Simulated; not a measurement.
# Single-point calculation of Ga$_{27}$Sb$_{26}$ (part 1 of 2)

The run: single-point calculation of Ga$_{27}$Sb$_{26}$ (defect cell, 53 atoms in the cell). Method and program: DFT PBE, scalar-relativistic, plane waves, PAW, spin-polarised.

The structure derives from an entry of the Crystallography Open Database.

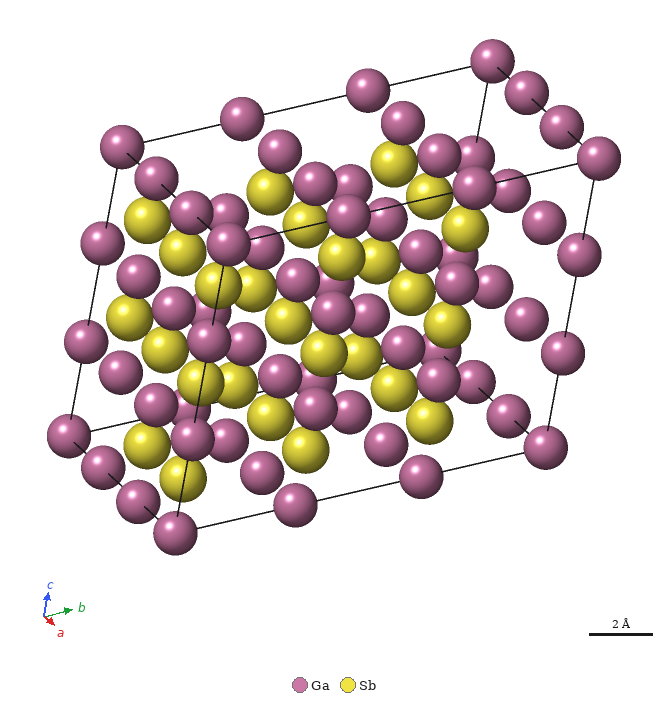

Fig. 1: The structure (spheres-only view of the cell of the calculation, seen slightly off an axis). An atom can appear more than once, as a periodic image.

### Input file
```yaml
crystal:
  lattice:
    - [0.0, 9.177, 9.177]
    - [9.177, 0.0, 9.177]
    - [9.177, 9.177, 0.0]
  atoms:
    - { symbol: Ga, position: [0.0036335484, 0.0020242107, 0.0023178048], spin: 0.2 }
    - { symbol: Ga, position: [0.0022625478, 0.0020448359, 0.3279751507], spin: 0.2 }
    - { symbol: Ga, position: [-0.0012780953, -0.0014012755, 0.6682515946] }
    - { symbol: Ga, position: [0.0022606352, 0.3264280537, 0.0025871775], spin: 0.2 }
    - { symbol: Ga, position: [-0.0003263278, 0.3341222561, 0.3338275976] }
    - { symbol: Ga, position: [-0.0001348948, 0.3337971086, 0.6662422818] }
    - { symbol: Ga, position: [-0.0010724556, 0.6677876624, -0.001404086] }
    - { symbol: Ga, position: [-0.0002334204, 0.6661927565, 0.3335518159] }
    - { symbol: Ga, position: [-0.0009696142, 0.6680263503, 0.6675994902] }
    - { symbol: Ga, position: [0.3272018043, 0.0015702747, 0.0021052319], spin: 0.2 }
    - { symbol: Ga, position: [0.3340930622, -0.0005679671, 0.3338501612] }
    - { symbol: Ga, position: [0.3340040099, -0.0004830368, 0.6658928392] }
    - { symbol: Ga, position: [0.3339391083, 0.3335029512, -0.0004243933] }
    - { symbol: Ga, position: [0.3333214751, 0.3333167505, 0.3333031461] }
    - { symbol: Ga, position: [0.3336222977, 0.333908178, 0.6663496415] }
    - { symbol: Ga, position: [0.334075918, 0.6655392654, -0.0004159009] }
    - { symbol: Ga, position: [0.3339817777, 0.6660739119, 0.333882258] }
    - { symbol: Ga, position: [0.3344664333, 0.6662969722, 0.6664328102] }
    - { symbol: Ga, position: [0.6678568177, -0.0012830039, -0.0009068328] }
    - { symbol: Ga, position: [0.6667102168, -0.0004913756, 0.333483451] }
    - { symbol: Ga, position: [0.6679434212, -0.0012588712, 0.6681372211] }
    - { symbol: Ga, position: [0.6665666521, 0.3333358138, -0.0004088561] }
    - { symbol: Ga, position: [0.6660805748, 0.3339986847, 0.333954411] }
    - { symbol: Ga, position: [0.6666039816, 0.3341861183, 0.6663720878] }
    - { symbol: Ga, position: [0.6681190864, 0.6679844876, -0.0013440855] }
    - { symbol: Ga, position: [0.6665244507, 0.6662889038, 0.334326826] }
    - { symbol: Ga, position: [0.6664905972, 0.6663054252, 0.6664537496] }
    - { symbol: Sb, position: [0.0838893316, 0.0838803584, 0.4148683137] }
    - { symbol: Sb, position: [0.0837868502, 0.0834930516, 0.7516264612] }
    - { symbol: Sb, position: [0.0837079849, 0.4144093379, 0.0837046571] }
    - { symbol: Sb, position: [0.0834289033, 0.4168246813, 0.4167269723] }
    - { symbol: Sb, position: [0.0834900122, 0.414483222, 0.7521349453] }
    - { symbol: Sb, position: [0.0839523459, 0.7513359428, 0.083453496] }
    - { symbol: Sb, position: [0.0838279173, 0.7516921519, 0.4142344021] }
    - { symbol: Sb, position: [0.0841400745, 0.7497170802, 0.749740959] }
    - { symbol: Sb, position: [0.4143102751, 0.0833788679, 0.0837342123] }
    - { symbol: Sb, position: [0.4170763805, 0.083377766, 0.4163820223] }
    - { symbol: Sb, position: [0.4145310366, 0.0835745603, 0.7516012097] }
    - { symbol: Sb, position: [0.4169761165, 0.4160766203, 0.0834020832] }
    - { symbol: Sb, position: [0.4165056922, 0.4166379547, 0.4167786042] }
    - { symbol: Sb, position: [0.4170460378, 0.4166966145, 0.7498519752] }
    - { symbol: Sb, position: [0.4147232208, 0.7510708116, 0.0836971917] }
    - { symbol: Sb, position: [0.4169736874, 0.7497665756, 0.4168841062] }
    - { symbol: Sb, position: [0.4169966991, 0.7498043405, 0.7498947719] }
    - { symbol: Sb, position: [0.7528450384, 0.0831669495, 0.0832962139] }
    - { symbol: Sb, position: [0.7517355304, 0.0836933769, 0.4146081867] }
    - { symbol: Sb, position: [0.7498140939, 0.083827225, 0.7501092433] }
    - { symbol: Sb, position: [0.7516425066, 0.4145059903, 0.0837338302] }
    - { symbol: Sb, position: [0.7500006928, 0.4168168805, 0.4168547423] }
    - { symbol: Sb, position: [0.750119218, 0.4167264093, 0.7498665876] }
    - { symbol: Sb, position: [0.7499561489, 0.7497556773, 0.0840078837] }
    - { symbol: Sb, position: [0.750048759, 0.7498067838, 0.4168642465] }
    - { symbol: Sb, position: [0.750056409, 0.7497970458, 0.7497722632] }
magnetization:
  spin_polarized: true
basis:
  ecutwfc: 420
  fft_grid_basis: typed
kpoints:
  mp_grid: { grid: [1, 1, 1] }
hamiltonian:
  xc: pbe
  pseudopotentials: { kind: paw }
scf:
  occupations: { method: gaussian, width: 0.05 }
output:
  forces: true
  stress: false
  eigenvalues: true
  bader: true
  write_density: true
  volumetric_format: npy
  populations: true
```

Run on 8 threads of Arm Neoverse N1, 98 GiB of memory available, shared host.

Launch command:
```bash
dft run input.yaml --threads 8 --pin off --max-ram 16384MiB --backend cpu --events-out ev --progress --plain --runs-dir out
```

### The program's output
```
Engine: dft, aarch64-unknown-linux-gnu
Pseudopotentials: kind: paw
Pseudopotential: Ga, paw, valence charge 13, recommended cutoff 420 eV (normal), Ga.paw
Pseudopotential: Sb, paw, valence charge 15, recommended cutoff 420 eV (normal), Sb.paw
Functional definition: PBE
  parameter kappa = 0.804
  parameter beta = 0.06672455060314922
  exchange = pbe_x(kappa = kappa, mu = beta*pi^2/3)
  correlation = pbe_c(beta = beta)
Crystal: 53 atoms, lattice volume = 1545.725 Å³
Basis set: ecut = 420 eV, 30395 PW (Γ), exchange–correlation on 180×180×180 points (8 copies of the dense FFT grid, shifted against one another)
Bands: 446, of which v1, the nominal top of the filled ones, is band 371 counted from 1 (370 counted from 0)
Symmetry: 1 space group operations
Space group: P1 (ITA 1), of the structure as read, at distance tolerance 1.2e-4 Å
Magnetic group: BNS 1.1 (UNI 1), of the structure as read, at distance tolerance 1.2e-4 Å
k-points: 1
Non-local potential: Ga, projectors of the file, l = 0: 2, l = 1: 2, l = 2: 3, l = 3: 1
Non-local potential: Sb, projectors of the file, l = 0: 2, l = 1: 2, l = 2: 2, l = 3: 2
PAW form: soft (Blöchl's): semilocal exchange-correlation on the pseudo side does not see the compensation charge
PAW one-centre angular grid: Ga, 590 points (default); XC on 64 Gauss nodes
PAW one-centre angular grid: Sb, 590 points (default); XC on 64 Gauss nodes
Initial density: superposition of atomic densities (chi_scale 0.1, normalization cell)
Starting moments: Σ|m| = 0.8 μB on 4 of 53 sites
Initial wavefunctions: pseudopotential atomic-orbital guess
Functional: x = pbe(κ = 0.804, μ = 0.2195149727645171), c = pbe(β = 0.06672455060314922)
iter 1 solved again at ethr=1.89e-3 eV; its pass at ethr=3.10e-3 eV (dr2=1.40e1 eV) is discarded
SCF iter   1: F=—  HF=-270732.224746 eV  |F-HF|=—  |Δ(HF+E_count)|=         —  Δρ=1.55e-2 (↑1.53e-2 ↓1.55e-2)  dr2=1.40e1  dr2_m=3.20e-1  M=0.036 μB ∫|m|=0.100 μB  β_m=0.30  ethr=1.89e-3  ⟨swp⟩=3.0  Hψ=4310  notcnv=0
preconditioner: auto → Kerker (q_TF=auto, 2.414 Å⁻¹)  [metal: Δε(μ)=0.003 eV  Ē_g=13.435 eV  σ=0.050 eV  W_gap=0.04  n_scr=338 (ndim 8)  ℏωp=20.7 eV  f_vac=0.014  D(μ)=22.54/eV (n_scr^D=112)]
spin=Collinear: Kerker preconditioning applied to the charge; magnetization (m = ρ↑ − ρ↓) channel mixes plain (no charge-response kernel on spin).
SCF iter   2: F=—  HF=-270731.442614 eV  |F-HF|=—  |Δ(HF+E_count)|=   7.82e-1  Δρ=1.23e-2 (↑1.20e-2 ↓1.23e-2)  dr2=9.31e0  dr2_m=1.60e-1  M=0.030 μB ∫|m|=0.080 μB  β_m=0.30  ethr=1.89e-3  ⟨swp⟩=1.0  Hψ=892  notcnv=0
SCF iter   3: F=—  HF=-270730.310893 eV  |F-HF|=—  |Δ(HF+E_count)|=    1.13e0  Δρ=3.53e-3 (↑3.35e-3 ↓3.53e-3)  dr2=8.96e-1  dr2_m=7.94e-2  M=0.025 μB ∫|m|=0.065 μB  β_m=0.30  ethr=1.26e-3  ⟨swp⟩=6.0  Hψ=1561  notcnv=0
SCF iter   4: F=—  HF=-270730.271614 eV  |F-HF|=—  |Δ(HF+E_count)|=   3.93e-2  Δρ=2.78e-3 (↑2.78e-3 ↓2.40e-3)  dr2=3.75e-1  dr2_m=3.95e-2  M=0.020 μB ∫|m|=0.052 μB  β_m=0.30  ethr=1.21e-4  ⟨swp⟩=2.0  Hψ=1522  notcnv=0  defer=134
SCF iter   5: F=—  HF=-270730.410667 eV  |F-HF|=—  |Δ(HF+E_count)|=   1.39e-1  Δρ=1.76e-3 (↑1.76e-3 ↓1.52e-3)  dr2=8.27e-2  dr2_m=1.97e-2  M=0.017 μB ∫|m|=0.042 μB  β_m=0.30  ethr=5.06e-5  ⟨swp⟩=2.0  Hψ=982  notcnv=0  defer=134
SCF iter   6: F=—  HF=-270730.466303 eV  |F-HF|=—  |Δ(HF+E_count)|=   5.56e-2  Δρ=1.14e-3 (↑8.63e-4 ↓1.14e-3)  dr2=1.41e-2  dr2_m=9.76e-3  M=0.014 μB ∫|m|=0.034 μB  β_m=0.30  ethr=1.12e-5  ⟨swp⟩=2.0  Hψ=1252  notcnv=0  defer=134
SCF iter   7: F=—  HF=-270730.483598 eV  |F-HF|=—  |Δ(HF+E_count)|=   1.73e-2  Δρ=6.54e-4 (↑5.83e-4 ↓6.54e-4)  dr2=3.00e-3  dr2_m=4.86e-3  M=0.012 μB ∫|m|=0.028 μB  β_m=0.30  ethr=1.90e-6  ⟨swp⟩=2.0  Hψ=1498  notcnv=0  defer=134
Mixer restart at iter 7: flushing history
spin-set hold released at iteration 7 (site moments contracting): the magnetisation degrees of freedom join the quasi-Newton model from the next iteration; the mixer history was flushed
SCF iter   8: F=—  HF=-270730.484928 eV  |F-HF|=—  |Δ(HF+E_count)|=   1.33e-3  Δρ=4.56e-4 (↑4.27e-4 ↓4.56e-4)  dr2=2.31e-3  dr2_m=2.42e-3  M=0.010 μB ∫|m|=0.023 μB  β_m=0.65  ethr=4.05e-7  ⟨swp⟩=2.0  Hψ=758  notcnv=0  defer=134
SCF iter   9: F=—  HF=-270730.487343 eV  |F-HF|=—  |Δ(HF+E_count)|=   2.41e-3  Δρ=4.67e-5 (↑4.67e-5 ↓4.60e-5)  dr2=6.99e-4  dr2_m=5.61e-7  M=0.004 μB ∫|m|=0.008 μB  β_m=0.61  ethr=3.12e-7  ⟨swp⟩=2.0  Hψ=1103  notcnv=0  defer=134
SCF iter  10: F=—  HF=-270730.487363 eV  |F-HF|=—  |Δ(HF+E_count)|=   1.99e-5  Δρ=3.84e-5 (↑3.29e-5 ↓3.84e-5)  dr2=5.24e-4  dr2_m=1.70e-6  M=0.003 μB ∫|m|=0.005 μB  β_m=0.81  ethr=9.44e-8  ⟨swp⟩=2.0  Hψ=1238  notcnv=0  defer=134
SCF iter  11: F=—  HF=-270730.487489 eV  |F-HF|=—  |Δ(HF+E_count)|=   1.27e-4  Δρ=1.77e-5 (↑1.66e-5 ↓1.77e-5)  dr2=1.95e-4  dr2_m=1.27e-7  M=0.001 μB ∫|m|=0.001 μB  β_m=0.83  ethr=7.07e-8  ⟨swp⟩=2.0  Hψ=916  notcnv=0  defer=134
SCF iter  12: F=—  HF=-270730.487460 eV  |F-HF|=—  |Δ(HF+E_count)|=   2.91e-5  Δρ=6.69e-6 (↑6.62e-6 ↓6.69e-6)  dr2=2.26e-5  dr2_m=1.16e-8  M=-0.001 μB ∫|m|=0.001 μB  β_m=0.85  ethr=2.64e-8  ⟨swp⟩=2.0  Hψ=968  notcnv=0  defer=134
SCF iter  13: F=—  HF=-270730.488069 eV  |F-HF|=—  |Δ(HF+E_count)|=   6.09e-4  Δρ=4.55e-6 (↑4.55e-6 ↓4.34e-6)  dr2=3.55e-6  dr2_m=6.77e-9  M=-0.001 μB ∫|m|=0.001 μB  β_m=0.85  ethr=3.05e-9  ⟨swp⟩=2.0  Hψ=1374  notcnv=0  defer=136
SCF iter  14: F=—  HF=-270730.488072 eV  |F-HF|=—  |Δ(HF+E_count)|=   2.63e-6  Δρ=3.04e-6 (↑3.04e-6 ↓2.83e-6)  dr2=6.39e-7  dr2_m=1.33e-9  M=-0.000 μB ∫|m|=0.001 μB  β_m=0.70  ethr=4.80e-10  ⟨swp⟩=2.0  Hψ=1238  notcnv=0  defer=136
SCF iter  15: F=—  HF=-270730.488072 eV  |F-HF|=—  |Δ(HF+E_count)|=   8.10e-8  Δρ=1.13e-6 (↑1.03e-6 ↓1.13e-6)  dr2=1.94e-7  dr2_m=5.95e-10  M=-0.000 μB ∫|m|=0.000 μB  β_m=0.85  ethr=8.63e-11  ⟨swp⟩=2.0  Hψ=1238  notcnv=0  defer=136
SCF iter  16: F=-270730.488072 eV  HF=-270730.488072 eV  |F-HF|=2.91e-9  |Δ(HF+E_count)|=   1.84e-7  Δρ=3.58e-7 (↑3.51e-7 ↓3.58e-7)  dr2=3.02e-8  dr2_m=1.84e-11  M=-0.000 μB ∫|m|=0.000 μB  ethr=1.35e-11  ⟨swp⟩=13.0  Hψ=4617  notcnv=0
SCF 1 converged in 16 iterations: F = -270730.488072 eV  dr2 = 3.02e-8
  greatest PAW one-centre occupation: 0.995 electrons in one spin orbital (limit 2), on the Sb atom at site 27 (counted from 0), in its partial waves of l = 2
```

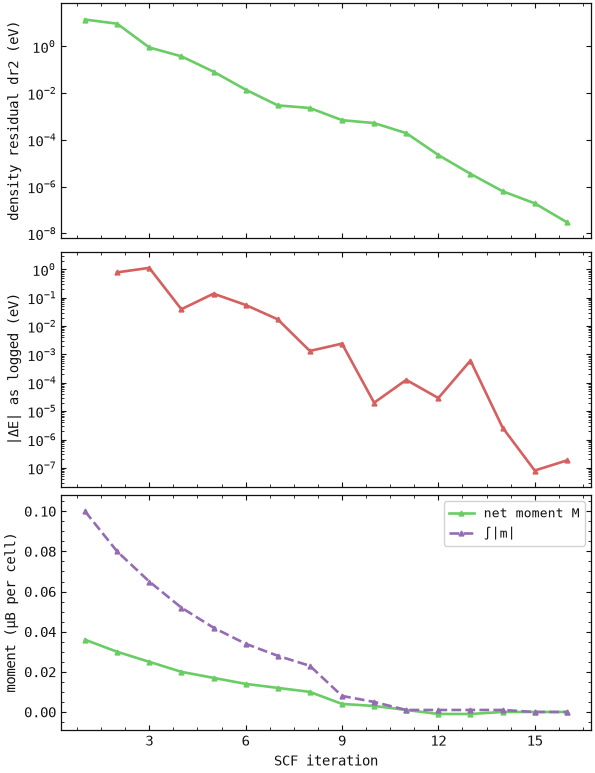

Fig. 2: Convergence of the self-consistent field: density residual dr2, size of the energy change and magnetic moment against the SCF iteration. The residual falls at every step. The net moment stays at 0.0 μB per cell, and ∫|m| falls to zero.

```
WARN: the starting moments were not kept: the SCF closed with an absolute magnetisation of 4.4e-5 μB, where they sum to 0.8 μB in size (4 sites). That is at most 0.1 of that sum. Measured as dr2_m measures the in/out step, that magnetisation stands 1.1e-11 eV from none, at or under the dr2_threshold of 1.0e-7 eV: it is no larger than a step whose dr2_m would equal this threshold. The system may hold no moment; this SCF shows only that its start led to no more than that. To try another start: raise the starting moments (crystal.atoms[].spin, magnetization.per_species, magnetization.initial_magnetization, or on a non-collinear deck that types none of these the spinor_matrix: blocks that start its atoms; where the total moment is fixed, keep their sum and leave initial_magnetization as it is; typed ones take the place of any that the run laid by itself, positive ones on a crystal's lanthanoids without a Hubbard term where scf.initial_density.shell_occupations: [] is typed) or, if the notice of its spin-set hold's release reads "site moments contracting" or "site moments show no strong build", lengthen the hold (scf.mixing.spin_hold: { on: { confirm: 4 } }). Each may lead to a state that holds a moment. A second SCF, from the converged charge density, with the starting moments and any scf.initial_density.shell_occupations laid on it anew, would have followed, and was not run: the deck does not ask for one (magnetization.retry_lost_moments is false, the default). To let it run, set magnetization.retry_lost_moments: true and run the deck again, where that key's refused combinations let it; where memory then withholds it, that run's warning says so.
SCF converged after 16 iterations
Magnetization: -0.0000 μB (370.5000 up, 370.5000 down)
Absolute magnetization: 0.0000 μB (∫|ρ↑−ρ↓|, with the PAW one-centre terms)
Spin contamination: 0.0000 ħ² per cell (⟨S²⟩ above its minimum at these occupations)
Per-site moments (μB) at R_I (Å): [(2.6306010124495893e-7, 1.0961081764486926), (2.673492167581177e-7, 1.0944054487608152), (-2.0537933150804159e-7, 1.0879552903954568), (2.677042836709432e-7, 1.0949652219662842), (-6.601068196362019e-7, 1.0899769459771689), (-6.412465733025383e-7, 1.0906662333765689), (-2.0701940222006282e-7, 1.0878288430331633), (-6.469930728376263e-7, 1.0900253396122275), (-2.041495605525193e-7, 1.0882036178690868), (2.66945150750065e-7, 1.0951254247652507), (-6.517018531973197e-7, 1.0904337607050132), (-6.439154714454496e-7, 1.0906505487151015), (-6.480700618655809e-7, 1.0903283282135519), (-9.599565638914384e-7, 1.0923148861710528), (-6.432014794759104e-7, 1.090914158439947), (-6.465211354326762e-7, 1.0904389027657344), (-6.529236505866847e-7, 1.0903257473516716), (-9.184635061618857e-7, 1.0905999932942718), (-2.017642144616892e-7, 1.088279888315444), (-6.401252934424433e-7, 1.091187046236728), (-2.0066093393345968e-7, 1.088144934530312), (-6.366217875579633e-7, 1.0909975135287933), (-6.518032739459916e-7, 1.0909335326749858), (-9.154902851292371e-7, 1.0906765032061632), (-2.0375291659528808e-7, 1.087950301245147), (-9.240865943760653e-7, 1.0904793787777887), (-9.134677480191748e-7, 1.0905747777043806), (-2.4721681909609956e-7, 1.0937299450517148), (-2.515151270121799e-7, 1.0938252207598327), (-2.469054674877216e-7, 1.093424640234895), (-2.2621313160979452e-7, 1.0899769459771689), (-2.544516452460967e-7, 1.09345204382268), (-2.485678145598254e-7, 1.0932823937841227), (-2.54992389077027e-7, 1.0935530015573174), (-3.1995242902516405e-7, 1.0878288430331633), (-2.536257067537074e-7, 1.0934011654065867), (-2.2102905868273477e-7, 1.0904337607050132), (-2.5055276818555116e-7, 1.0941558093443504), (-2.187846036331914e-7, 1.0903283282135519), (-2.2628146993177065e-7, 1.0903257473516716), (-4.026464892890893e-7, 1.090855564582667), (-2.468763280274104e-7, 1.0936624713628904), (-4.0506263920799116e-7, 1.0908151875992096), (-4.0066349104618325e-7, 1.0905747777043806), (-2.5169455736949156e-7, 1.0936440545214683), (-2.482512515736698e-7, 1.0942028624112865), (-3.117122474751272e-7, 1.0880596484962883), (-2.475983676957171e-7, 1.0938366467557266), (-4.000714935243393e-7, 1.0904793787777887), (-3.9579891634068694e-7, 1.0908205150274621), (-3.123504936480041e-7, 1.088279888315444), (-3.9773871007944327e-7, 1.0909499812862269), (-3.096417054029649e-7, 1.087950301245147)]
Free energy (F): -270730.488072 eV
Harris-Foulkes:  -270730.488072 eV  (|F-HF|=2.91e-9)
Internal energy: -270730.459862 eV  (E = F + TS)
E sigma→0 (E₀):  -270730.473967 eV
Entropy (-TS):   -0.028209 eV (-0.532 meV/atom)
Fermi energy:    7.706720 eV
--- Per-component energies (eV) ---
  E_band       = -6951.978624
  E_kinetic    = 8542.288406
  E_local      = -105597.003772  (includes V_loc(G=0)·N_el)
  E_nonlocal   = 20908.992819
  E_hartree    = 48643.114917
  E_xc         = -5458.669790
  E_vxc        = -4060.816318  (∫ρ·V_xc dr)
  E_paw        = -172696.953839  (= ΣΔE_a)
  E_vpaw       = -24031.679561  (= ΣTr[D̂ρ^β])
  E_aug_tail   = -0.002657  (compensation charges beyond the density's cutoff)
  E_ewald      = -65072.225946
  E_smearing   = -0.028209  (= −TS)
  E_closure    = 0.000000  (closes the sum)
  Σ components = -270730.488072   (vs F -270730.488072, Δ=0.00e0)
```

Cost: the run behind this (53 atoms in its input) took 3.2 min (wall time) on 8 threads of Arm Neoverse N1. The machine was shared with other jobs. The program was a development build.
